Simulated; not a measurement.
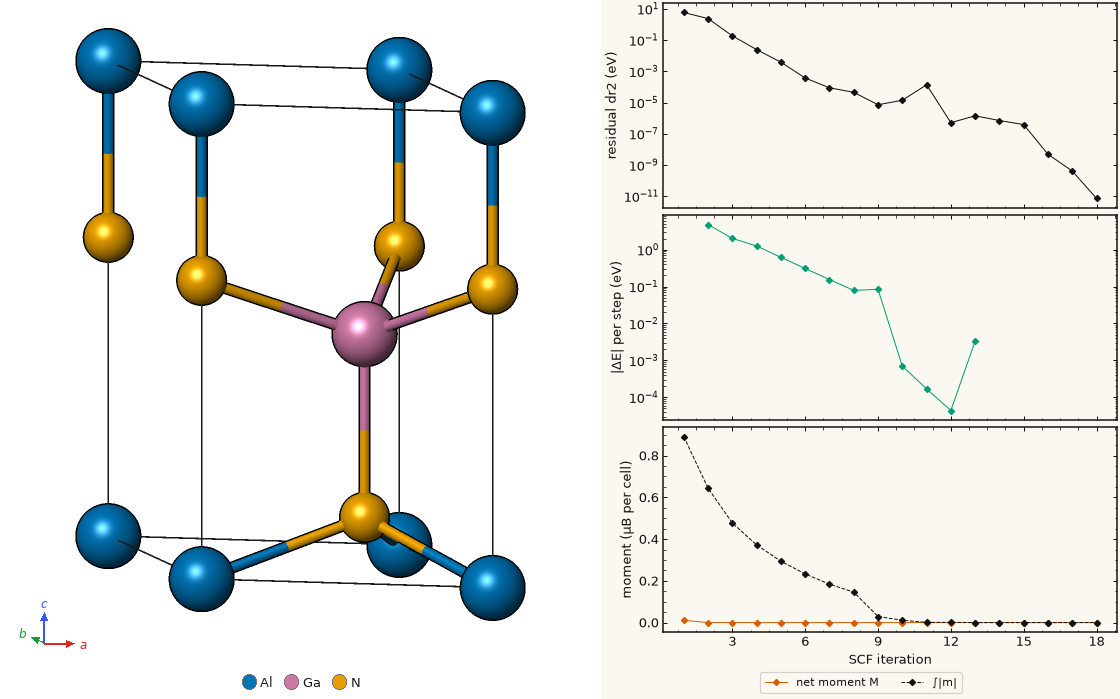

Beside the plot: the structure.

The plot shows the SCF iterations of a calculation: density residual dr2, step-to-step change of the Harris–Foulkes energy, magnetic moments. Energy differences below 3 × 10⁻⁶ eV aren't drawn. dr2 is the charge part; the magnetisation has a residual of its own.

AlGaN$_{2}$ (4 atoms in the cell), run with an electronic-structure code.

```
crystal:
  lattice:
    - [3.1722208052, 0.015861104, 0.0]
    - [-1.5723742836, 2.7392932517, 0.0]
    - [0.0, 0.0, 5.1427755777]
  atoms:
    - { symbol: Al, position: [0.0, 0.0, 0.9992953876], spin: 3.0 }
    - { symbol: Ga, position: [0.6666666667, 0.3333333333, 0.4972710444], spin: 3.0 }
    - { symbol: "N", position: [0.6666666667, 0.3333333333, 0.1116634295], spin: 3.0 }
    - { symbol: "N", position: [0.0, 0.0, 0.6281701485], spin: 3.0 }
basis:
  ecutwfc: "300 eV"
kpoints:
  mp_grid: { grid: [12, 12, 6] }
hamiltonian:
  xc: pbe
scf:
  occupations: { method: methfessel_paxton, width: 0.2 }
output:
  forces: true
  eigenvalues: true
  stress: true
magnetization:
  spin_polarized: true
```

Launched with:
```bash
dft run input.yaml --threads 1 --pin off --max-ram 2560MiB --backend cpu --events-out ev --progress --plain --runs-dir out
```

Was self-consistency reached?

It converged, after 18 iterations. The residual falls unevenly and jumps up by a factor of two or more twice on the way down. The program keeps the magnetisation out of the quasi-Newton mixer until iteration 7 and then restarts the mixer with it.

What is the residual at the start and at the end?

It starts near 6 and ends near 7 × 10⁻¹² eV.

What happens to the magnetisation?

The net moment goes from 0.01 to 0.00 μB per cell. ∫|m| ends at 0.0 μB, so the magnetism dies out.

Is anything amiss with this input?

The cutoff lies under the one recommended for these potentials, so the energies aren't converged.

Cost: the run behind this (4 atoms in its input) took 46 s (wall time) on one thread of Intel Xeon 6975P-C (Granite Rapids), with a peak memory of 0.78 GiB. The host was shared, so the time is rough. The program was a development build.
